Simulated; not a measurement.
# ZnInGaO₄: electron bands, by element

ZnInGaO₄ (space group R3m, No. 160), with a = 3.361 Å and c = 26.140 Å. Calculated with the RPBE functional (a plane-wave cutoff of 420 eV and 8 × 8 × 8 k-points). The size of the dots shows how much of each state lies on each element, as shares of the weight projected on atoms.

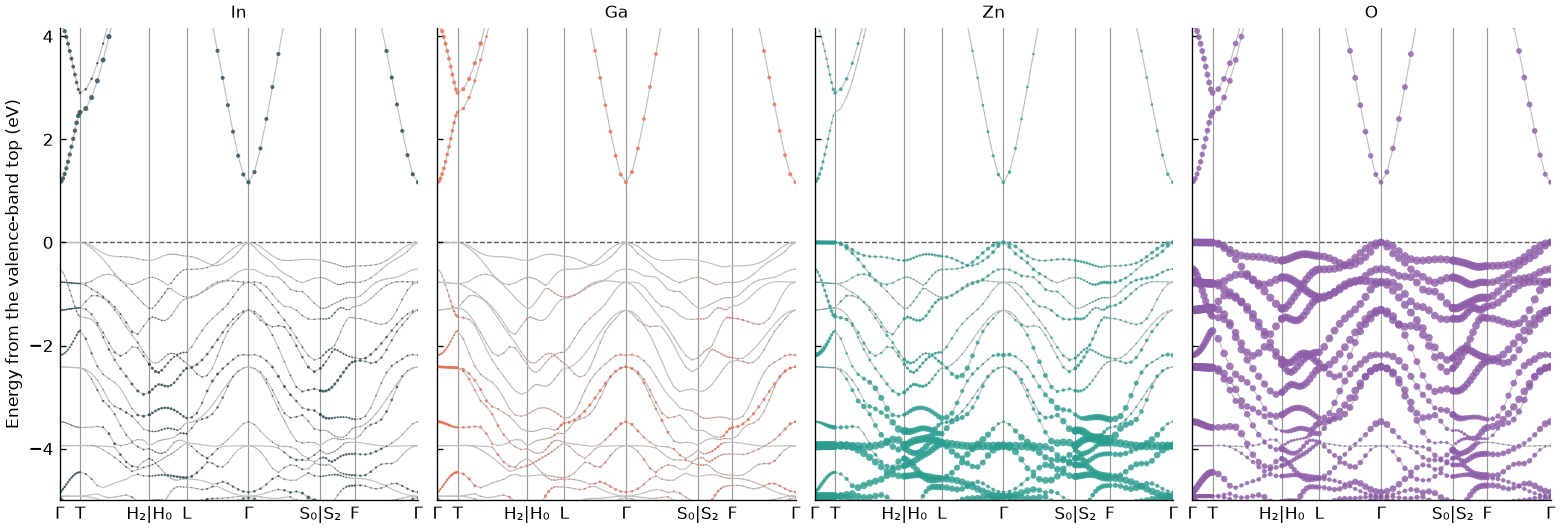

At the valence-band top, at Γ, 79 % of the weight lies on O and 21 % on Zn. At the conduction-band bottom, at Γ, 32 % of the weight lies on O, 26 % on In, 23 % on Ga and 19 % on Zn. Both band edges lie at Γ on this path. The gap is 1.17 eV and direct on this path, to within 0.01 eV. RPBE as a rule gives too small a gap, so the measured one is probably larger. Spin–orbit coupling is left out; with In in the crystal it would split and shift some of these bands, gaps included. The run says nothing on whether this crystal structure is the stable one.

Run time: 83 s on 2 threads of Arm Neoverse V2, shared host (SCF, bands and DOS, RPBE, ZnInGaO4, 7 atoms, k-mesh 8×8×8, cutoff 420 eV, dense mesh 14×14×14).
